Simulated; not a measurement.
**ScAl3 (Pm-3m): from the first guess to the electronic structure**

Task: find the zero-pressure cell of ScAl3 (Pm-3m) and describe its electrons.

Program: an electronic-structure code. Level of theory: DFT PBE, scalar-relativistic, plane waves, PAW. These are calculated values, not measurements.

**The experiment to reproduce.**

Q: What is the lattice constant?
A: It is 4.103 Å at room temperature, a value quoted from earlier work [1]. Thermal expansion and zero-point motion make it larger than the static-lattice value, by roughly 0.02 Å.

Q: How stiff is the compound?
A: The bulk modulus is 91.5 ± 1.1 GPa at 298 K, quoted from earlier work on polycrystalline material with slightly more than 25% Sc [1].

Q: How does it expand on heating?
A: Dilatometry on a cast ingot homogenized at 1273 K gives a linear coefficient rising from about 1.55 × 10⁻⁵ /K at 400 K to 2.1 × 10⁻⁵ /K at 1173 K, with fluctuations in the data points [1]. Earlier measurements quoted there gave a constant coefficient from 298 to 1173 K [1].

Q: What is the enthalpy of formation?
A: From the elements at 300 K it is −0.451 eV/atom, also quoted from earlier work [1].

Q: What does the low-temperature heat capacity show?
A: A linear fit of C_P/T against T² gives an electronic coefficient of 1.04 mJ/(mol K²), apparently per mole of atoms rather than of formula units and with electron–phonon enhancement included, for a polycrystalline ingot with under 1% Al₂Sc inclusions [2].

Sources

[1] "A Combined Experimental and First-Principles Based Assessment of Finite-Temperature Thermodynamic Properties of Intermetallic Al3Sc" (2021, doi:10.3390/ma14081837)
[2] "Low temperature features in the heat capacity of unary metals and intermetallics for the example of bulk aluminum and Al$_3$Sc" (2017, arXiv:1701.06999)

The values used for the comparison:

“A Combined Experimental and First-Principles Based Assessment of Finite-Temperature Thermodynamic Properties of Intermetallic Al3Sc”, 2021, pmc:8067998 quotes, for a bulk crystal of ScAl3 at 300 K: lattice constant a 4.103 Å.

The results are compared with them further down.

## Step 1: Starting point

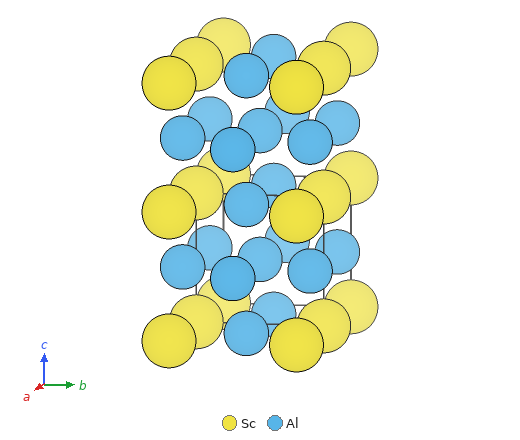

The starting structure, seen slightly off an axis (scandium yellow, aluminium blue). 2×1×2 cells are drawn. Atoms on the faces are drawn again on the opposite ones.

Coordinates:

```
CELL_PARAMETERS angstrom
4.08781 0.00000 0.00000
0.00000 4.08781 0.00000
0.00000 0.00000 4.08781
ATOMIC_POSITIONS crystal
Sc 0.00000 0.00000 0.00000
Al 0.50000 0.00000 0.50000
Al 0.00000 0.50000 0.50000
Al 0.50000 0.50000 0.00000
```

## Step 2: The first run

Contents of input.yaml:

```yaml
crystal:
  lattice:
    - [4.08780657, 0.0, 0.0]
    - [0.0, 4.08780657, 0.0]
    - [0.0, 0.0, 4.08780657]
  atoms:
    - { symbol: Sc, position: [0.0, 0.0, 0.0] }
    - { symbol: Al, position: [0.5, 0.0, 0.5] }
    - { symbol: Al, position: [0.0, 0.5, 0.5] }
    - { symbol: Al, position: [0.5, 0.5, 0.0] }
basis:
  ecutwfc: 420
  ecutrho_ratio: 4
kpoints:
  mp_grid: { grid: [10, 10, 10] }
hamiltonian:
  xc: pbe
scf:
  occupations: { method: gaussian, width: 0.05 }
output:
  forces: true
  stress: true
  eigenvalues: true
```

Command:

```sh
dft run input.yaml --threads 2 --pin off --max-ram 5120MiB --backend cpu --events-out ev --progress --plain --runs-dir out
```

Output (excerpt; [...] marks lines left out):

```text
Warning: RAYON_NUM_THREADS=2 ignored (pool sized by the plan → 2); use --threads N
[...]
Pseudopotentials: kind: paw
Pseudopotential: Sc, paw, valence charge 11, recommended cutoff 420 eV (normal), Sc.paw
Pseudopotential: Al, paw, valence charge 3, recommended cutoff 420 eV (normal), Al.paw
Functional definition: PBE
[...]
Crystal: 4 atoms, lattice volume = 68.308 Å³
Basis set: ecut = 420 eV, 1357 PW (Γ), exchange–correlation on 60×60×60 points (8 copies of the dense FFT grid, shifted against one another)
Bands: 14, of which v1, the nominal top of the filled ones, is band 10 counted from 1 (9 counted from 0)
Symmetry: 48 space group operations
Space group: Pm-3m (ITA 221), of the structure as read, at distance tolerance 4.1e-5 Å
k-points: 56 of 1000
[...]
SCF iter   1: F=—  HF=-3750.134489 eV  |F-HF|=—  |Δ(HF+E_count)|=         —  Δρ=2.85e-3  dr2=1.61e-2  ethr=1.77e-3  ⟨swp⟩=5.8  Hψ=4654  notcnv=0
[...]
SCF iter   6: F=-3750.130548 eV  HF=-3750.130548 eV  |F-HF|=2.33e-10  |Δ(HF+E_count)|=   2.14e-8  Δρ=1.34e-6  dr2=5.20e-10  ethr=5.00e-10  ⟨swp⟩=4.2  Hψ=2816  notcnv=0
[...]
SCF converged after 6 iterations
Free energy (F): -3750.130548 eV
[...]
E sigma→0 (E₀):  -3750.129880 eV
Entropy (-TS):   -0.001336 eV (-0.334 meV/atom)
Fermi energy:    9.266986 eV
[...]
--- Forces (eV/Å), atoms counted from 1 ---
  atom   1  Sc    -0.00000000     0.00000000     0.00000000
  atom   2  Al    -0.00000000    -0.00000000     0.00000000
  atom   3  Al     0.00000000     0.00000000    -0.00000000
  atom   4  Al    -0.00000000    -0.00000000     0.00000000
[...]
--- Stress (GPa, compression-positive) ---
        1.107348       0.000000      -0.000000
        0.000000       1.107348       0.000000
        0.000000       0.000000       1.107348
  P = ⅓ Tr σ = 1.1073 GPa (11.073 kbar)
--- Band table (eV; the first three rows and the last of 56) ---
  k-point 0: bands = ["-39.7199", "-18.4223", "-18.4223", "-18.4223", "-0.7737", "6.6304", "6.6304", "7.4340", "7.4340", "7.4340", "10.5035", "10.5555", "10.5555", "10.5555"]
[...]
```

It took 8.8 s on 2 threads of Intel Xeon at 2.50GHz (Skylake/Cascade Lake), shared host; peak memory 0.38 GiB.

Result: volume 17.077 Å³/atom, pressure 1.11 GPa, a metal on this mesh.

## Step 3: Volume 17.203 Å³/atom

input.yaml, as its differences from that of step 2:

```diff
@@ -2,5 +2,5 @@
   lattice:
-    - [4.08780657, 0.0, 0.0]
-    - [0.0, 4.08780657, 0.0]
-    - [0.0, 0.0, 4.08780657]
+    - [4.0978410847, 0.0, 0.0]
+    - [0.0, 4.0978410847, 0.0]
+    - [0.0, 0.0, 4.0978410847]
   atoms:
```

Command:

```sh
dft run input.yaml --threads 2 --pin off --max-ram 5120MiB --backend cpu --events-out ev --progress --plain --runs-dir out
```

Output (excerpt; [...] marks lines left out):

```text
Warning: RAYON_NUM_THREADS=2 ignored (pool sized by the plan → 2); use --threads N
[...]
Pseudopotentials: kind: paw
Pseudopotential: Sc, paw, valence charge 11, recommended cutoff 420 eV (normal), Sc.paw
Pseudopotential: Al, paw, valence charge 3, recommended cutoff 420 eV (normal), Al.paw
Functional definition: PBE
[...]
Crystal: 4 atoms, lattice volume = 68.812 Å³
Basis set: ecut = 420 eV, 1357 PW (Γ), exchange–correlation on 60×60×60 points (8 copies of the dense FFT grid, shifted against one another)
Bands: 14, of which v1, the nominal top of the filled ones, is band 10 counted from 1 (9 counted from 0)
Symmetry: 48 space group operations
Space group: Pm-3m (ITA 221), of the structure as read, at distance tolerance 4.1e-5 Å
k-points: 56 of 1000
[...]
SCF iter   1: F=—  HF=-3750.136804 eV  |F-HF|=—  |Δ(HF+E_count)|=         —  Δρ=2.83e-3  dr2=1.59e-2  ethr=1.77e-3  ⟨swp⟩=5.8  Hψ=4665  notcnv=0
[...]
SCF iter   6: F=-3750.132964 eV  HF=-3750.132964 eV  |F-HF|=1.81e-10  |Δ(HF+E_count)|=   2.12e-8  Δρ=1.40e-6  dr2=6.12e-10  ethr=5.00e-10  ⟨swp⟩=4.2  Hψ=2773  notcnv=0
[...]
SCF converged after 6 iterations
Free energy (F): -3750.132964 eV
[...]
E sigma→0 (E₀):  -3750.132279 eV
Entropy (-TS):   -0.001370 eV (-0.342 meV/atom)
Fermi energy:    9.185563 eV
[...]
--- Forces (eV/Å), atoms counted from 1 ---
  atom   1  Sc    -0.00000000     0.00000000     0.00000000
  atom   2  Al    -0.00000000    -0.00000000     0.00000000
  atom   3  Al     0.00000000    -0.00000000     0.00000000
  atom   4  Al    -0.00000000     0.00000000     0.00000000
[...]
--- Stress (GPa, compression-positive) ---
        0.444004       0.000000       0.000000
        0.000000       0.444004       0.000000
        0.000000       0.000000       0.444004
  P = ⅓ Tr σ = 0.4440 GPa (4.440 kbar)
--- Band table (eV; the first three rows and the last of 56) ---
  k-point 0: bands = ["-39.8257", "-18.5253", "-18.5253", "-18.5253", "-0.8160", "6.5581", "6.5581", "7.3573", "7.3573", "7.3573", "10.4240", "10.4708", "10.4708", "10.4708"]
[...]
```

Wall time 8.2 s (2 threads of Intel Xeon at 2.50GHz (Skylake/Cascade Lake), shared host); peak memory 0.38 GiB.

This gives: volume 17.203 Å³/atom, pressure 0.44 GPa, no gap.

## Step 4: Stepping to 17.290 Å³/atom

input.yaml, as its differences from that of step 3:

```diff
@@ -2,5 +2,5 @@
   lattice:
-    - [4.0978410847, 0.0, 0.0]
-    - [0.0, 4.0978410847, 0.0]
-    - [0.0, 0.0, 4.0978410847]
+    - [4.1047623779, 0.0, 0.0]
+    - [0.0, 4.1047623779, 0.0]
+    - [0.0, 0.0, 4.1047623779]
   atoms:
```

Command:

```sh
dft run input.yaml --threads 2 --pin off --max-ram 5120MiB --backend cpu --events-out ev --progress --plain --runs-dir out
```

Output (excerpt; [...] marks lines left out):

```text
Warning: RAYON_NUM_THREADS=2 ignored (pool sized by the plan → 2); use --threads N
[...]
Pseudopotentials: kind: paw
Pseudopotential: Sc, paw, valence charge 11, recommended cutoff 420 eV (normal), Sc.paw
Pseudopotential: Al, paw, valence charge 3, recommended cutoff 420 eV (normal), Al.paw
Functional definition: PBE
[...]
Crystal: 4 atoms, lattice volume = 69.161 Å³
Basis set: ecut = 420 eV, 1357 PW (Γ), exchange–correlation on 60×60×60 points (8 copies of the dense FFT grid, shifted against one another)
Bands: 14, of which v1, the nominal top of the filled ones, is band 10 counted from 1 (9 counted from 0)
Symmetry: 48 space group operations
Space group: Pm-3m (ITA 221), of the structure as read, at distance tolerance 4.1e-5 Å
k-points: 56 of 1000
[...]
SCF iter   1: F=—  HF=-3750.137243 eV  |F-HF|=—  |Δ(HF+E_count)|=         —  Δρ=2.81e-3  dr2=1.58e-2  ethr=1.77e-3  ⟨swp⟩=5.8  Hψ=4648  notcnv=0
[...]
SCF iter   6: F=-3750.133439 eV  HF=-3750.133439 eV  |F-HF|=2.14e-10  |Δ(HF+E_count)|=   2.22e-8  Δρ=1.30e-6  dr2=5.67e-10  ethr=5.00e-10  ⟨swp⟩=4.1  Hψ=2715  notcnv=0
[...]
SCF converged after 6 iterations
Free energy (F): -3750.133439 eV
[...]
E sigma→0 (E₀):  -3750.132739 eV
Entropy (-TS):   -0.001400 eV (-0.350 meV/atom)
Fermi energy:    9.129794 eV
[...]
--- Forces (eV/Å), atoms counted from 1 ---
  atom   1  Sc    -0.00000000     0.00000000     0.00000000
  atom   2  Al     0.00000000    -0.00000000     0.00000000
  atom   3  Al     0.00000000    -0.00000000    -0.00000000
  atom   4  Al     0.00000000    -0.00000000     0.00000000
[...]
--- Stress (GPa, compression-positive) ---
       -0.001173       0.000000       0.000000
        0.000000      -0.001173       0.000000
        0.000000       0.000000      -0.001173
  P = ⅓ Tr σ = -0.0012 GPa (-0.012 kbar)
--- Band table (eV; the first three rows and the last of 56) ---
  k-point 0: bands = ["-39.8983", "-18.5960", "-18.5960", "-18.5960", "-0.8449", "6.5085", "6.5085", "7.3049", "7.3049", "7.3049", "10.3695", "10.4127", "10.4127", "10.4127"]
[...]
```

Wall time 9.1 s (2 threads of Intel Xeon at 2.50GHz (Skylake/Cascade Lake), shared host); peak memory 0.37 GiB.

In short: volume 17.290 Å³/atom, pressure 0.00 GPa, no gap.

## Step 5: Pressure against volume so far

| step | level | mesh | relaxed | volume (Å³/atom) | pressure (GPa) |
| --- | --- | --- | --- | --- | --- |
| 2 | PBE | 10×10×10 | nothing | 17.077 | 1.11 |
| 3 | PBE | 10×10×10 | nothing | 17.203 | 0.44 |
| 4 | PBE | 10×10×10 | nothing | 17.290 | 0.00 |

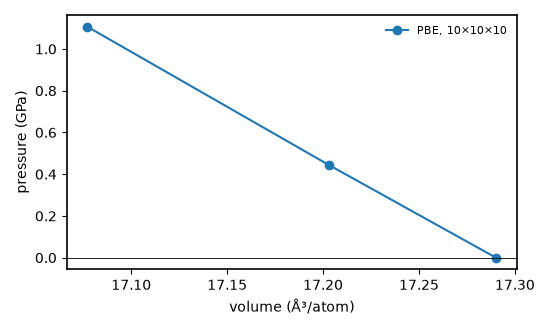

Pressure against volume, run by run.

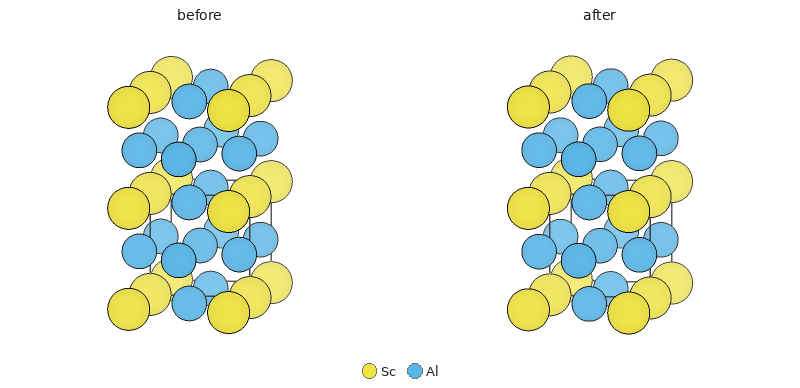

Before and after, drawn at the same scale.

The cell before and after:

| cell as typed | before | after | change |
| --- | --- | --- | --- |
| a (Å) | 4.088 | 4.105 | +0.4 % |
| b (Å) | 4.088 | 4.105 | +0.4 % |
| c (Å) | 4.088 | 4.105 | +0.4 % |
| volume (Å³/atom) | 17.077 | 17.290 | +1.2 % |
| shortest distance (Å) | 2.891 | 2.903 | +0.4 % |
| space group | Pm-3m | Pm-3m | same |

## Step 6: A single point with the electronic structure

input.yaml, as its differences from that of step 4:

```diff
@@ -15,2 +15,7 @@
   mp_grid: { grid: [10, 10, 10] }
+  band_path:
+    path:
+      - [[0.0, 0.0, 0.0], [0.0, 0.5, 0.0], [0.5, 0.5, 0.0], [0.0, 0.0, 0.0], [0.5, 0.5, 0.5], [0.0, 0.5, 0.0]]
+      - [[0.5, 0.5, 0.5], [0.5, 0.5, 0.0]]
+    npoints: 14
 hamiltonian:
@@ -19,2 +24,3 @@
   occupations: { method: gaussian, width: 0.05 }
+  n_extra_bands: 19
 output:
@@ -23 +29,4 @@
   eigenvalues: true
+  populations: true
+  dos: { projected: true, de: 0.02, nscf_kmesh: { grid: [15, 15, 15] } }
+  bader: true
```

Command:

```sh
dft run input.yaml --threads 2 --pin off --max-ram 5120MiB --backend cpu --events-out ev --progress --plain --runs-dir out
```

Output:

```text
Warning: RAYON_NUM_THREADS=2 ignored (pool sized by the plan → 2); use --threads N
scf.n_extra_bands = 19 over 10 filled bands (N_el = 20.0): the run solves 29 bands
Engine: dft, x86_64-unknown-linux-gnu
Pseudopotentials: kind: paw
Pseudopotential: Sc, paw, valence charge 11, recommended cutoff 420 eV (normal), Sc.paw
Pseudopotential: Al, paw, valence charge 3, recommended cutoff 420 eV (normal), Al.paw
Functional definition: PBE
  parameter kappa = 0.804
  parameter beta = 0.06672455060314922
  exchange = pbe_x(kappa = kappa, mu = beta*pi^2/3)
  correlation = pbe_c(beta = beta)
Crystal: 4 atoms, lattice volume = 69.161 Å³
Basis set: ecut = 420 eV, 1357 PW (Γ), exchange–correlation on 60×60×60 points (8 copies of the dense FFT grid, shifted against one another)
Bands: 29, of which v1, the nominal top of the filled ones, is band 10 counted from 1 (9 counted from 0)
Symmetry: 48 space group operations
Space group: Pm-3m (ITA 221), of the structure as read, at distance tolerance 4.1e-5 Å
k-points: 56 of 1000
Non-local potential: Sc, projectors of the file, l = 0: 3, l = 1: 2, l = 2: 3, l = 3: 1
Non-local potential: Al, projectors of the file, l = 0: 2, l = 1: 2, l = 2: 1
PAW form: soft (Blöchl's): semilocal exchange-correlation on the pseudo side does not see the compensation charge
PAW one-centre angular grid: Sc, 590 points (default); XC on 64 Gauss nodes
PAW one-centre angular grid: Al, 110 points (default); XC on 64 Gauss nodes
Initial density: superposition of atomic densities (neutral atoms: chi_scale 0, normalization atom), corrected by the library's trained network
Initial wavefunctions: pseudopotential atomic-orbital guess
Functional: x = pbe(κ = 0.804, μ = 0.2195149727645171), c = pbe(β = 0.06672455060314922)
SCF iter   1: F=—  HF=-3750.137335 eV  |F-HF|=—  |Δ(HF+E_count)|=         —  Δρ=2.93e-3  dr2=1.73e-2  ethr=1.77e-3  ⟨swp⟩=5.0  Hψ=7874  notcnv=0  defer=287
preconditioner: auto → Resta (q_TF=auto, 2.219 Å⁻¹)  ε∞=2.9  [insulator: Δε(μ)=0.079 eV  Ē_g=11.135 eV  σ=0.050 eV  W_gap=0.66  n_scr=18 (ndim 8)  ℏωp=15.5 eV  f_vac=0.000  D(μ)=0.94/eV (n_scr^D=6)  ε∞_Penn≈2.9]
SCF iter   2: F=—  HF=-3750.134030 eV  |F-HF|=—  |Δ(HF+E_count)|=   3.31e-3  Δρ=1.38e-3  dr2=3.26e-3  ethr=8.65e-5  ⟨swp⟩=1.0  Hψ=2072  notcnv=0  defer=441
SCF iter   3: F=—  HF=-3750.133388 eV  |F-HF|=—  |Δ(HF+E_count)|=   6.42e-4  Δρ=2.64e-4  dr2=6.09e-5  ethr=1.63e-5  ⟨swp⟩=2.1  Hψ=1172  notcnv=0  defer=441
SCF iter   4: F=—  HF=-3750.133441 eV  |F-HF|=—  |Δ(HF+E_count)|=   5.32e-5  Δρ=6.02e-5  dr2=7.57e-6  ethr=3.04e-7  ⟨swp⟩=2.1  Hψ=1213  notcnv=0  defer=441
SCF iter   5: F=—  HF=-3750.133439 eV  |F-HF|=—  |Δ(HF+E_count)|=   1.82e-6  Δρ=1.08e-5  dr2=2.47e-7  ethr=3.79e-8  ⟨swp⟩=2.0  Hψ=1143  notcnv=0  defer=441
SCF iter   6: F=-3750.133439 eV  HF=-3750.133439 eV  |F-HF|=1.45e-9  |Δ(HF+E_count)|=   6.12e-8  Δρ=9.85e-7  dr2=1.71e-9  ethr=5.00e-10  ⟨swp⟩=9.6  Hψ=8284  notcnv=0
SCF 1 converged in 6 iterations: F = -3750.133439 eV  dr2 = 1.71e-9
NSCF: frozen V_eff on 86 k-points
NSCF: frozen V_eff on 120 k-points
SCF converged after 6 iterations
Free energy (F): -3750.133439 eV
Harris-Foulkes:  -3750.133439 eV  (|F-HF|=1.45e-9)
Internal energy: -3750.132039 eV  (E = F + TS)
E sigma→0 (E₀):  -3750.132739 eV
Entropy (-TS):   -0.001400 eV (-0.350 meV/atom)
Fermi energy:    9.129801 eV
--- Per-component energies (eV) ---
  E_band       = -127.744876
  E_kinetic    = 332.500343
  E_local      = -1011.242360  (includes V_loc(G=0)·N_el)
  E_nonlocal   = 114.675892
  E_hartree    = 391.240288
  E_xc         = -224.839155
  E_vxc        = -217.831455  (∫ρ·V_xc dr)
  E_paw        = -2358.438547  (= ΣΔE_a)
  E_vpaw       = -128.329161  (= ΣTr[D̂ρ^β])
  E_aug_tail   = 0.000003  (compensation charges beyond the density's cutoff)
  E_ewald      = -994.028504
  E_smearing   = -0.001400  (= −TS)
  E_closure    = -0.000000  (closes the sum)
  Σ components = -3750.133439   (vs F -3750.133439, Δ=0.00e0)
--- Forces (eV/Å), atoms counted from 1 ---
  atom   1  Sc     0.00000000     0.00000000     0.00000000
  atom   2  Al     0.00000000    -0.00000000     0.00000000
  atom   3  Al     0.00000000    -0.00000000     0.00000000
  atom   4  Al     0.00000000     0.00000000     0.00000000
  max |Σ_I F_I| component: 4.62e-30 eV/Å
--- Stress (GPa, compression-positive) ---
       -0.001121      -0.000000       0.000000
        0.000000      -0.001121       0.000000
        0.000000       0.000000      -0.001121
  P = ⅓ Tr σ = -0.0011 GPa (-0.011 kbar)
--- Band table (eV; the first three rows and the last of 56) ---
  k-point 0: bands = ["-39.8983", "-18.5960", "-18.5960", "-18.5960", "-0.8449", "6.5085", "6.5085", "7.3049", "7.3049", "7.3049", "10.3695", "10.4127", "10.4127", "10.4127", "13.7965", "13.7965", "14.3381", "14.3381", "14.3381", "17.3310", "17.3310", "17.3310", "17.4708", "17.4708", "17.4708", "19.7483", "19.7483", "24.4844", "24.8120"]
  k-point 1: bands = ["-39.8982", "-18.5989", "-18.5958", "-18.5958", "-0.7538", "5.7317", "6.5811", "7.3177", "7.3177", "7.8382", "10.3566", "10.3566", "10.4412", "10.7492", "13.0152", "13.9121", "14.4102", "14.4102", "14.9258", "16.3390", "16.3390", "16.9080", "17.2374", "18.7714", "18.7714", "19.9983", "20.0851", "23.7995", "23.9449"]
  k-point 2: bands = ["-39.8979", "-18.6065", "-18.5952", "-18.5952", "-0.4834", "4.5830", "6.7925", "7.3500", "7.3500", "8.4725", "10.2376", "10.2376", "10.5184", "11.5354", "11.9748", "14.2766", "14.2766", "14.3487", "15.4433", "15.8388", "15.9995", "15.9995", "16.9911", "20.2228", "20.3347", "20.3347", "21.0385", "22.6108", "22.6108"]
  k-point 55: bands = ["-39.8949", "-18.6182", "-18.6182", "-18.6182", "4.3362", "4.3362", "4.3362", "4.6862", "6.1690", "6.1690", "6.1690", "10.0422", "11.7016", "11.7016", "13.0893", "13.0893", "13.0893", "19.8771", "19.8771", "19.8771", "20.0782", "20.0782", "20.1755", "20.1755", "20.1755", "21.6583", "21.6583", "21.6583", "23.4329"]
--- Löwdin populations: 4 sites ---
  site symbol       q [e]
     0     Sc     10.5593
     1     Al      3.1101
     2     Al      3.1101
     3     Al      3.1101
  spilling = 0.005526 (of n_electrons = 20.000000)
--- Bader charges: 4 sites ---
  site symbol  charge [e]  shift [e]
     0     Sc      1.1638     0.0000
     1     Al     -0.3879     0.0000
     2     Al     -0.3879     0.0000
     3     Al     -0.3879     0.0000
  estimated error of the sums over rays = 2.5e-4 e
```

Wall time 55 s (2 threads of Intel Xeon at 2.50GHz (Skylake/Cascade Lake), shared host); peak memory 0.43 GiB.

In short: volume 17.290 Å³/atom, pressure 0.00 GPa, a metal on this mesh.

Band energies at the corners of the path (eV from the Fermi level), the three nearest on each side:

| point | filled | empty |
| --- | --- | --- |
| Γ | -1.82 -1.82 -1.82 | 1.24 1.28 1.28 |
| X | -1.71 -1.71 -1.46 | 0.78 0.96 0.96 |
| M | -4.34 -0.54 -0.54 | 1.17 1.35 2.05 |
| R | -2.96 -2.96 -2.96 | 0.91 2.57 2.57 |

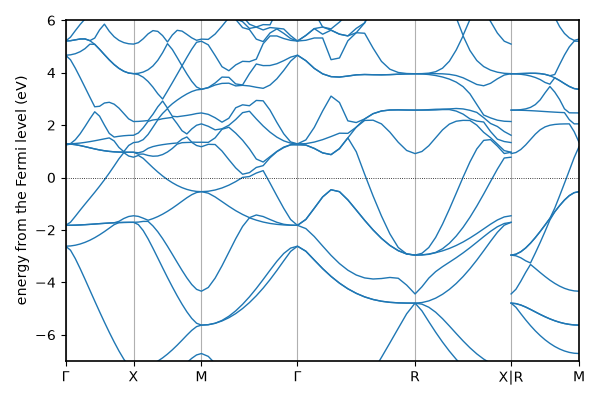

Bands along the path. Levels are joined in order of energy over 14 intervals a leg, so crossings can look like kinks. Deeper bands lie below the window.

The density of states, summed over windows 1 eV wide (Fermi level at zero):

| from | to | total | Al 3p | Sc 3d | Al 3s |
| --- | --- | --- | --- | --- | --- |
| -7 | -6 | 0.81 | 0.43 | 0.05 | 0.26 |
| -6 | -5 | 1.26 | 0.63 | 0.10 | 0.47 |
| -5 | -4 | 1.22 | 0.55 | 0.18 | 0.45 |
| -4 | -3 | 1.32 | 0.79 | 0.20 | 0.27 |
| -3 | -2 | 1.94 | 1.30 | 0.37 | 0.21 |
| -2 | -1 | 2.36 | 1.40 | 0.76 | 0.15 |
| -1 | 0 | 1.34 | 0.62 | 0.57 | 0.10 |
| 0 | 1 | 1.77 | 0.68 | 0.72 | 0.24 |
| 1 | 2 | 2.54 | 0.67 | 1.22 | 0.29 |
| 2 | 3 | 3.95 | 0.72 | 2.32 | 0.38 |
| 3 | 4 | 2.89 | 0.77 | 1.14 | 0.63 |
| 4 | 5 | 2.60 | 0.90 | 0.78 | 0.48 |
| 5 | 6 | 2.21 | 0.99 | 0.40 | 0.41 |

Below -7 eV the file holds 1.7 more states, down to its end at -10 eV.

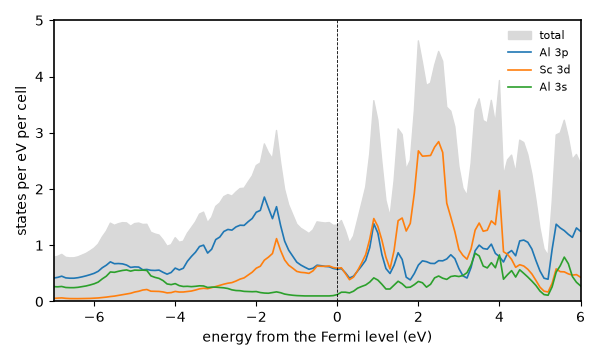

Total and projected density of states, in bins of 0.1 eV; the range shown is -7 to 6 eV.

The projection uses the shells of the potentials' files: it has no valence p orbitals on Sc, so such weight is missing from the shares.

## Step 7: What came out

| quantity | value |
| --- | --- |
| space group | Pm-3m (No. 221) |
| conventional cell | a = 4.105 Å, b = 4.105 Å, c = 4.105 Å, α = 90.00°, β = 90.00°, γ = 90.00° |
| volume | 17.290 Å³/atom |
| pressure | 0.00 GPa |
| gap | none (metal) |
| states at the Fermi level | 1.3 per eV per cell |
| Bader charges | Sc +1.16; Al -0.39 e |

In words: From the first run shown, the volume went from 17.08 to 17.29 Å³/atom (+1.2 %) in 3 runs, where the pressure is zero within 0.01 GPa. There is no gap at this level of theory; the largest share of the states at the Fermi level is Sc 3d (45 % of the projected weight, then Al 3p with 44 %). Sc gives up the most charge, +1.16 e by Bader's partition. Against the measured lattice constant a of ScAl3, 4.103 Å (300 K; quoted in “A Combined Experimental and First-Principles Based Assessment of Finite-Temperature Thermodynamic Properties of Intermetallic Al3Sc”, 2021, pmc:8067998), the calculated 4.105 Å is off by 0.0 %. The calculation is for 0 K without zero-point motion.
